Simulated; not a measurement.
# SiAs+ (singlet): the correlation ladder at distance Si1–As2 = 2.621 Å, cc-pVDZ

How much of the correlation energy of SiAs+ (singlet) does each wave-function method recover here?

Computed with an electronic-structure code, Gaussian basis. Level: cc-pVDZ, core rule «outside noble gas», up to 19 orbitals frozen.

Plan: UHF; CCSD(T) on RHF; CCSD(T) on UHF; BCCD(T) on RHF; CISD; CCSDT(Q) on RHF; CCSDT(Q) on UHF; CCSDTQ on RHF; CASSCF and MRCISD+Q, 2 electrons in 2 orbitals; CASSCF and NEVPT2, 2 electrons in 2 orbitals; CASSCF and MRCISD+Q, 8 electrons in 8 orbitals; CASSCF and NEVPT2, 8 electrons in 8 orbitals.

26 further runs of the same task are left out: 3 for a known fault of the program, 19 that didn't finish, 4 set aside as unsound or not needed.

**1. The geometry**

The geometry derives from a PBE0/def2-TZVP stationary point (not a proven minimum). One bond is set to the value named and the two fragments are kept rigid. No spin-orbit coupling is included. The filled d shell of As may be among the frozen orbitals whatever the setting's name suggests; the logs give the count.

2 atoms, charge 1, spin multiplicity 1.

Atoms are counted from 1 here; the program's logs count them from 0.

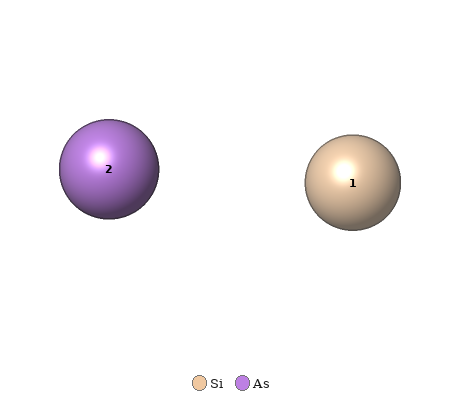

The geometry (silicon light orange, arsenic purple); atoms are numbered from 1 in the order of the file.

In the tables R marks a restricted determinant and U an unrestricted one; 'pair' is the active space of 2 electrons in 2 orbitals; 'valence' is the active space of 8 electrons in 8 orbitals; energies count from the table's Hartree-Fock row.

**2. UHF**

The input, in.yaml:

```yaml
crystal:
  periodic: [false, false, false]
  atoms:
    - {symbol: Si, position_ang: [0.000000, 0.000000, 0.000000]}
    - {symbol: As, position_ang: [0.000000, 0.000000, 2.621000]}
basis:
  gaussian: {orbitals: cc-pVDZ}
total_charge: 1
magnetization: {spin_polarized: true, initial_magnetization: 0}
hamiltonian: {xc: hf}
output: {orbitals: {seedname: orbitals}}
```

Run with:

```
$ dft run in.yaml --threads 1 --pin off --events-out ev --progress --plain --max-ram 2393MiB
```

Output:

```text
Functional definition: HF
  name "HF"
  cite "Fock, Z. Phys. 61, 126 (1930) doi:10.1007/BF01340294"
  parent pbe
  exchange = exact_x
  correlation = 0
514 factors; integrals over basis functions are off by at most 1.2e-3 eV
mean field evaluation 1: about -68645.6268 eV, gradient 8.7e0 eV
mean field evaluation 2: about -68645.6280 eV, gradient 8.6e0 eV
mean field evaluation 4: about -68646.4644 eV, gradient 8.6e-1 eV
mean field evaluation 8: about -68646.4871 eV, gradient 1.0e-3 eV
mean field evaluation 16: about -68646.5263 eV, gradient 7.7e-1 eV
mean field evaluation 32: about -68647.6469 eV, gradient 6.1e-3 eV
mean field evaluation 64: about -68647.0026 eV, gradient 1.3e0 eV
mean field evaluation 96: about -68645.9169 eV, gradient 1.0e-4 eV
mean field evaluation 128: about -68647.6443 eV, gradient 1.0e-1 eV
mean field evaluation 160: about -68647.6106 eV, gradient 4.2e-1 eV
mean field evaluation 192: about -68647.6171 eV, gradient 4.4e-1 eV
mean field evaluation 224: about -68646.3939 eV, gradient 3.9e0 eV
mean field evaluation 256: about -68647.6212 eV, gradient 7.2e-1 eV
mean field evaluation 288: about -68646.9475 eV, gradient 1.4e0 eV
mean field evaluation 320: about -68647.6200 eV, gradient 4.0e-1 eV
mean field evaluation 352: about -68647.6444 eV, gradient 3.2e-1 eV
mean field evaluation 384: about -68646.5910 eV, gradient 3.1e0 eV
mean field evaluation 416: about -68645.9146 eV, gradient 2.7e-1 eV
mean field -68647.64685990 eV, -2522.7544910550 hartree, gradient 5.7e-6 eV, S^2 1.189444; 17 other end points of the search recorded, 0 dependent functions left out
reference -68647.64685990 eV, -2522.7544910550 hartree; 23, 23 occupied and 22, 22 virtual orbitals, 514 factors
Total energy: -68647.64685990 eV, -2522.7544910550 hartree
```

It took 6.5 s on 1 thread of Arm Neoverse V2, shared host.

From the report: ⟨S²⟩ of the determinant 1.189 (pure singlet: 0.00). The determinant is far from a pure spin state, so its energy mixes those of several spin states (harmless only where they are near-degenerate, as at dissociation).

The unrestricted solution breaks the spin symmetry, so the restricted determinant is unstable here.

**3. CCSD(T) on RHF**

in.yaml: that of step 2 with these lines changed.

```diff
@@ -8,4 +8,3 @@
 total_charge: 1
-magnetization: {spin_polarized: true, initial_magnetization: 0}
-hamiltonian: {xc: hf}
-output: {orbitals: {seedname: orbitals}}
+magnetization: {spin_polarized: false}
+correlation: {method: ccsd_t, electrons: outside_noble_gas}
```

The command is unchanged.

Output, cut to the lines that bear on the results:

```text
Functional definition: HF
  name "HF"
  cite "Fock, Z. Phys. 61, 126 (1930) doi:10.1007/BF01340294"
  parent pbe
[...]
514 factors; integrals over basis functions are off by at most 1.2e-3 eV
[...]
mean field -68646.48696183 eV, -2522.7118655872 hartree, gradient 1.2e-6 eV, S^2 0.000000; 5 other end points of the search recorded, 0 dependent functions left out; unrestricted orbitals would lower it
[...]
determinant -68646.48696183 eV, -2522.7118655872 hartree, with singles and doubles -68651.38434262 eV, -2522.8918410117 hartree
determinant -68643.73904218 eV, -2522.6108814028 hartree, with singles and doubles -68649.78022945 eV, -2522.8328909399 hartree
[...]
unrestricted determinant -68647.64685959 eV, -2522.7544910437 hartree, S^2 1.1895
19 core orbitals not correlated: weight in the atoms' cores, before any rotation towards them, 1.000 or more for the frozen orbitals, at most 0.000 for the correlated occupied ones
reference -68646.48696183 eV, -2522.7118655872 hartree; 4, 4 occupied and 22, 22 virtual orbitals, 514 factors
second order -3.83628102 eV of doubles, -0.00000000 eV of singles
cycle   1  -4.89593353 eV  change    1.4e-3 eV  update   3.4e-3
[...]
cycle  10  -4.89660515 eV  change    4.1e-7 eV  update   9.8e-6
perturbative correction -0.30990837 eV, -0.0113889227 hartree
Total energy: -68651.69347535 eV, -2522.9032014301 hartree
```

Run time: 7.5 s. Hardware: 1 thread of Arm Neoverse V2, shared host.

From the report: correlation -5.2065 eV; T1 0.058; largest double amplitude 0.16.

**4. CCSD(T) on UHF**

in.yaml: that of step 3 with these lines changed.

```diff
@@ -8,3 +8,3 @@
 total_charge: 1
-magnetization: {spin_polarized: false}
+magnetization: {spin_polarized: true, initial_magnetization: 0}
 correlation: {method: ccsd_t, electrons: outside_noble_gas}
```

Same command.

Output, cut to the lines that bear on the results:

```text
Functional definition: HF
  name "HF"
  cite "Fock, Z. Phys. 61, 126 (1930) doi:10.1007/BF01340294"
  parent pbe
[...]
514 factors; integrals over basis functions are off by at most 1.2e-3 eV
[...]
mean field -68647.64685990 eV, -2522.7544910550 hartree, gradient 1.2e-10 eV, S^2 1.189442; 36 other end points of the search recorded, 0 dependent functions left out
determinant -68647.64685990 eV, -2522.7544910550 hartree, with singles and doubles -68651.96672141 eV, -2522.9132430376 hartree
determinant -68647.56594438 eV, -2522.7515174646 hartree, with singles and doubles -68651.28465232 eV, -2522.8881774606 hartree
determinant -68647.38483656 eV, -2522.7448618749 hartree, with singles and doubles -68651.66144237 eV, -2522.9020242397 hartree
determinant -68647.22225878 eV, -2522.7388872516 hartree, with singles and doubles -68651.07209892 eV, -2522.8803662673 hartree
[...]
determinant -68647.38483656 eV, -2522.7448618749 hartree, with singles and doubles -68651.85141241 eV, -2522.9090055097 hartree
determinant -68647.63240981 eV, -2522.7539600239 hartree, with singles and doubles -68651.98404837 eV, -2522.9138797914 hartree
determinant -68647.63240981 eV, -2522.7539600239 hartree, with singles and doubles -68651.99375117 eV, -2522.9142363628 hartree
19 core orbitals not correlated: weight in the atoms' cores, before any rotation towards them, 1.000 or more for the frozen orbitals, at most 0.000 for the correlated occupied ones
reference -68647.63240981 eV, -2522.7539600239 hartree; 4, 4 occupied and 22, 22 virtual orbitals, 514 factors
second order -3.27061639 eV of doubles, -0.00000000 eV of singles
cycle   1  -4.36133857 eV  change    2.8e-6 eV  update   2.3e-6
perturbative correction -0.26413979 eV, -0.0097069581 hartree
WARN: the results are in doubt because among natural orbitals full CI differs from the method by +0.704 eV
Total energy: -68652.25788816 eV, -2522.9239432181 hartree
In doubt: among natural orbitals full CI differs from the method by +0.704 eV
```

Wall time 35 s (1 thread of Arm Neoverse V2, shared host).

From the report: ⟨S²⟩ of the determinant 1.017 (pure singlet: 0.00); correlation -4.6255 eV; T1 0.056; largest double amplitude 0.11. The determinant is far from a pure spin state, so its energy mixes those of several spin states (harmless only where they are near-degenerate, as at dissociation). Mind the lines of doubt at the end of the log.

**5. BCCD(T) on RHF**

in.yaml: that of step 4 with these lines changed.

```diff
@@ -8,3 +8,3 @@
 total_charge: 1
-magnetization: {spin_polarized: true, initial_magnetization: 0}
-correlation: {method: ccsd_t, electrons: outside_noble_gas}
+magnetization: {spin_polarized: false}
+correlation: {method: bccd_t, electrons: outside_noble_gas}
```

Same command.

Output, cut to the lines that bear on the results:

```text
Functional definition: HF
  name "HF"
  cite "Fock, Z. Phys. 61, 126 (1930) doi:10.1007/BF01340294"
  parent pbe
[...]
514 factors; integrals over basis functions are off by at most 1.2e-3 eV
[...]
mean field -68646.48696183 eV, -2522.7118655872 hartree, gradient 1.2e-6 eV, S^2 0.000000; 5 other end points of the search recorded, 0 dependent functions left out; unrestricted orbitals would lower it
[...]
determinant -68646.48696183 eV, -2522.7118655872 hartree, with singles and doubles -68651.38434262 eV, -2522.8918410117 hartree
determinant -68643.73904218 eV, -2522.6108814028 hartree, with singles and doubles -68649.78022945 eV, -2522.8328909399 hartree
[...]
unrestricted determinant -68647.64685959 eV, -2522.7544910437 hartree, S^2 1.1895
19 core orbitals not correlated: weight in the atoms' cores, before any rotation towards them, 1.000 or more for the frozen orbitals, at most 0.000 for the correlated occupied ones
reference -68646.48696183 eV, -2522.7118655872 hartree; 4, 4 occupied and 22, 22 virtual orbitals, 514 factors
second order -3.83628102 eV of doubles, -0.00000000 eV of singles
cycle   1  -4.86344709 eV  change    3.4e-2 eV  update   5.1e-2
[...]
cycle  13  -4.86626099 eV  change   -5.0e-6 eV  update   7.2e-6
perturbative correction -0.32532378 eV, -0.0119554285 hartree
Total energy: -68651.67854660 eV, -2522.9026528086 hartree
```

Run time: 7 s. Hardware: 1 thread of Arm Neoverse V2, shared host.

From the report: correlation -5.1916 eV; largest double amplitude 0.17.

**6. CISD**

in.yaml: that of step 5 with these lines changed.

```diff
@@ -8,3 +8,2 @@
 total_charge: 1
-magnetization: {spin_polarized: false}
-correlation: {method: bccd_t, electrons: outside_noble_gas}
+correlation: {active_space: {ras: {orbitals: [4, 0, 22], electrons: 8, max_holes: 2, max_particles: 2}, fixed_orbitals: true}}
```

The command is unchanged.

Output:

```text
Functional definition: HF
  name "HF"
  cite "Fock, Z. Phys. 61, 126 (1930) doi:10.1007/BF01340294"
  parent pbe
  exchange = exact_x
  correlation = 0
514 factors; integrals over basis functions are off by at most 1.2e-3 eV
mean field evaluation 1: about -68645.6268 eV, gradient 1.2e1 eV
mean field evaluation 2: about -68645.6280 eV, gradient 1.2e1 eV
mean field evaluation 4: about -68646.4644 eV, gradient 1.2e0 eV
mean field evaluation 8: about -68646.4871 eV, gradient 1.1e-3 eV
mean field evaluation 16: about -68639.2808 eV, gradient 1.3e1 eV
mean field evaluation 32: about -68643.7390 eV, gradient 6.1e-6 eV
mean field evaluation 64: about -68646.4870 eV, gradient 3.2e-2 eV
mean field evaluation 96: about -68644.3367 eV, gradient 2.7e0 eV
mean field -68646.48696183 eV, -2522.7118655872 hartree, gradient 1.2e-6 eV, S^2 0.000000; 5 other end points of the search recorded, 0 dependent functions left out
reference -68646.48696183 eV, -2522.7118655872 hartree; 23, 23 occupied and 22, 22 virtual orbitals, 514 factors
state -68650.92911474 eV, -2522.8751116958 hartree
Total energy: -68650.92911474 eV, -2522.8751116958 hartree
```

Run time: 1.6 s. Hardware: 1 thread of Arm Neoverse V2, shared host.

From the report: 2,923 determinants.

**7. CCSDT(Q) on RHF**

in.yaml: that of step 6 with these lines changed.

```diff
@@ -8,2 +8,3 @@
 total_charge: 1
-correlation: {active_space: {ras: {orbitals: [4, 0, 22], electrons: 8, max_holes: 2, max_particles: 2}, fixed_orbitals: true}}
+magnetization: {spin_polarized: false}
+correlation: {method: ccsdt_q, electrons: outside_noble_gas}
```

Same command.

Output, cut to the lines that bear on the results:

```text
Functional definition: HF
  name "HF"
  cite "Fock, Z. Phys. 61, 126 (1930) doi:10.1007/BF01340294"
  parent pbe
[...]
849 factors; integrals over basis functions are off by at most 2.0e-7 eV
[...]
mean field -68646.48697794 eV, -2522.7118661794 hartree, gradient 2.5e-6 eV, S^2 0.000000; 5 other end points of the search recorded, 0 dependent functions left out; unrestricted orbitals would lower it
[...]
determinant -68646.48697794 eV, -2522.7118661794 hartree, with singles and doubles -68651.38437009 eV, -2522.8918420213 hartree
determinant -68643.73908806 eV, -2522.6108830886 hartree, with singles and doubles -68649.78025820 eV, -2522.8328919965 hartree
[...]
unrestricted determinant -68647.64689060 eV, -2522.7544921832 hartree, S^2 1.1894
19 core orbitals not correlated: weight in the atoms' cores, before any rotation towards them, 1.000 or more for the frozen orbitals, at most 0.000 for the correlated occupied ones
reference -68646.48697794 eV, -2522.7118661794 hartree; 4, 4 occupied and 22, 22 virtual orbitals, 849 factors
second order -3.83631093 eV of doubles, -0.00000000 eV of singles
cycle   1  -4.41299290 eV  change   -5.8e-1 eV  update   1.4e-1
[...]
cycle  38  -5.30923076 eV  change    3.5e-7 eV  update   2.8e-7
perturbative correction -0.09350412 eV, -0.0034362130 hartree
WARN: these amplitudes may be one of several solutions (largest doubles amplitude 0.55, level shift 0.00 eV)
Total energy: -68651.88971282 eV, -2522.9104130241 hartree
```

Run time: 10 s. Hardware: 1 thread of Arm Neoverse V2, shared host.

From the report: correlation -5.4027 eV; T1 0.059; largest double amplitude 0.55. The report flags that the cluster equations may have other roots.

**8. CCSDT(Q) on UHF**

in.yaml: that of step 7 with these lines changed.

```diff
@@ -8,3 +8,3 @@
 total_charge: 1
-magnetization: {spin_polarized: false}
+magnetization: {spin_polarized: true, initial_magnetization: 0}
 correlation: {method: ccsdt_q, electrons: outside_noble_gas}
```

Same command.

Output, cut to the lines that bear on the results:

```text
Functional definition: HF
  name "HF"
  cite "Fock, Z. Phys. 61, 126 (1930) doi:10.1007/BF01340294"
  parent pbe
[...]
849 factors; integrals over basis functions are off by at most 2.0e-7 eV
[...]
mean field -68647.64689082 eV, -2522.7544921913 hartree, gradient 3.4e-10 eV, S^2 1.189447; 34 other end points of the search recorded, 0 dependent functions left out
determinant -68647.64689082 eV, -2522.7544921913 hartree, with singles and doubles -68651.96675818 eV, -2522.9132443887 hartree
determinant -68647.56597260 eV, -2522.7515185015 hartree, with singles and doubles -68651.28468182 eV, -2522.8881785448 hartree
determinant -68647.38486490 eV, -2522.7448629163 hartree, with singles and doubles -68651.66140750 eV, -2522.9020229580 hartree
determinant -68647.22229608 eV, -2522.7388886225 hartree, with singles and doubles -68651.07213211 eV, -2522.8803674871 hartree
[...]
determinant -68647.63243976 eV, -2522.7539611247 hartree, with singles and doubles -68651.98408318 eV, -2522.9138810709 hartree
determinant -68647.63243976 eV, -2522.7539611247 hartree, with singles and doubles -68651.99378497 eV, -2522.9142376048 hartree
19 core orbitals not correlated: weight in the atoms' cores, before any rotation towards them, 1.000 or more for the frozen orbitals, at most 0.000 for the correlated occupied ones
reference -68647.63243976 eV, -2522.7539611247 hartree; 4, 4 occupied and 22, 22 virtual orbitals, 849 factors
second order -3.27063541 eV of doubles, -0.00000000 eV of singles
cycle   1  -3.88796413 eV  change   -6.2e-1 eV  update   1.2e-1
[...]
cycle  29  -4.85065880 eV  change    2.6e-7 eV  update   2.3e-7
perturbative correction -0.09045080 eV, -0.0033240057 hartree
WARN: the results are in doubt because among natural orbitals full CI differs from the method by +0.820 eV
Total energy: -68652.57354936 eV, -2522.9355435534 hartree
In doubt: among natural orbitals full CI differs from the method by +0.820 eV
```

It took 46 s on 1 thread of Arm Neoverse V2, shared host.

From the report: ⟨S²⟩ of the determinant 1.017 (pure singlet: 0.00); correlation -4.9411 eV; T1 0.051; largest double amplitude 0.43. The determinant is far from a pure spin state, so its energy mixes those of several spin states (harmless only where they are near-degenerate, as at dissociation). The program marks this result as in doubt; its last lines say why.

**9. CCSDTQ on RHF**

in.yaml: that of step 8 with these lines changed.

```diff
@@ -8,3 +8,3 @@
 total_charge: 1
-magnetization: {spin_polarized: true, initial_magnetization: 0}
-correlation: {method: ccsdt_q, electrons: outside_noble_gas}
+magnetization: {spin_polarized: false}
+correlation: {method: ccsdtq, electrons: outside_noble_gas}
```

Same command.

Output, cut to the lines that bear on the results:

```text
Functional definition: HF
  name "HF"
  cite "Fock, Z. Phys. 61, 126 (1930) doi:10.1007/BF01340294"
  parent pbe
[...]
849 factors; integrals over basis functions are off by at most 2.0e-7 eV
[...]
mean field -68646.48697794 eV, -2522.7118661794 hartree, gradient 2.5e-6 eV, S^2 0.000000; 5 other end points of the search recorded, 0 dependent functions left out; unrestricted orbitals would lower it
[...]
determinant -68646.48697794 eV, -2522.7118661794 hartree, with singles and doubles -68651.38437009 eV, -2522.8918420213 hartree
determinant -68643.73908806 eV, -2522.6108830886 hartree, with singles and doubles -68649.78025820 eV, -2522.8328919965 hartree
[...]
unrestricted determinant -68647.64689060 eV, -2522.7544921832 hartree, S^2 1.1894
19 core orbitals not correlated: weight in the atoms' cores, before any rotation towards them, 1.000 or more for the frozen orbitals, at most 0.000 for the correlated occupied ones
reference -68646.48697794 eV, -2522.7118661794 hartree; 4, 4 occupied and 22, 22 virtual orbitals, 849 factors
second order -3.83631093 eV of doubles, -0.00000000 eV of singles
cycle   1  -4.41299290 eV  change   -5.8e-1 eV  update   1.4e-1
[...]
cycle  42  -5.41095016 eV  change   -3.3e-7 eV  update   3.0e-7
WARN: these amplitudes may be one of several solutions (largest doubles amplitude 0.92, level shift 0.00 eV)
Total energy: -68651.89792810 eV, -2522.9107149300 hartree
```

Run time: 48 s. Hardware: 1 thread of Arm Neoverse V2, shared host; peak memory 0.26 GiB.

From the report: correlation -5.4110 eV; T1 0.053; largest double amplitude 0.92. The report flags that the cluster equations may have other roots.

**10. CASSCF and MRCISD+Q, 2 electrons in 2 orbitals**

in.yaml: that of step 9 with these lines changed.

```diff
@@ -8,3 +8,2 @@
 total_charge: 1
-magnetization: {spin_polarized: false}
-correlation: {method: ccsdtq, electrons: outside_noble_gas}
+correlation: {method: fic_mrcisd_q, electrons: outside_noble_gas, active_space: {window: {electrons: 2, orbitals: 2}}}
```

Same command.

Output, cut to the lines that bear on the results:

```text
Functional definition: HF
  name "HF"
  cite "Fock, Z. Phys. 61, 126 (1930) doi:10.1007/BF01340294"
  parent pbe
[...]
514 factors; integrals over basis functions are off by at most 1.2e-3 eV
[...]
mean field -68646.48696183 eV, -2522.7118655872 hartree, gradient 1.2e-6 eV, S^2 0.000000; 5 other end points of the search recorded, 0 dependent functions left out; unrestricted orbitals would lower it
reference -68646.48696183 eV, -2522.7118655872 hartree; 23, 23 occupied and 22, 22 virtual orbitals, 514 factors
state -68647.08980326 eV, -2522.7340196010 hartree
contracted CI cycle   1: correlation 0.00000000 eV, 0.0000000000 hartree, residual 1.22e1 eV
contracted CI cycle   2: correlation -3.86794074 eV, -0.1421442003 hartree, residual 2.39e0 eV
contracted CI cycle   3: correlation -4.03844119 eV, -0.1484099765 hartree, residual 7.65e-1 eV
contracted CI cycle   4: correlation -4.05637248 eV, -0.1490689393 hartree, residual 2.53e-1 eV
[...]
contracted CI cycle  13: correlation -4.12280560 eV, -0.1515103114 hartree, residual 3.77e-3 eV
contracted CI cycle  14: correlation -4.12280611 eV, -0.1515103300 hartree, residual 1.84e-3 eV
contracted CI cycle  15: correlation -4.12280621 eV, -0.1515103337 hartree, residual 7.48e-4 eV
contracted CI cycle  16: correlation -4.12280623 eV, -0.1515103343 hartree, residual 2.76e-4 eV
contracted CI cycle  17: correlation -4.12280623 eV, -0.1515103344 hartree, residual 1.09e-4 eV
state -68646.90377234 eV, -2522.7271830907 hartree; corrected -68651.70440882 eV, -2522.9036032275 hartree
state -68646.94351570 eV, -2522.7286436324 hartree; corrected -68651.84281191 eV, -2522.9086894472 hartree
the orbitals are reached from a further start. From the first start the search ends at -68647.08978794 eV, -2522.7340190382 hartree
WARN: the results are in doubt because another end's mean lies 0.146 eV lower, and its corrected mean 0.142 eV higher
Total energy: -68651.84281191 eV, -2522.9086894472 hartree
In doubt: another end's mean lies 0.146 eV lower, and its corrected mean 0.142 eV higher
```

It took 4 s on 1 thread of Arm Neoverse V2, shared host.

From the report: 2 determinants; active occupations 1.00, 1.00. Mind the lines of doubt at the end of the log.

[end of part 1 of 2]
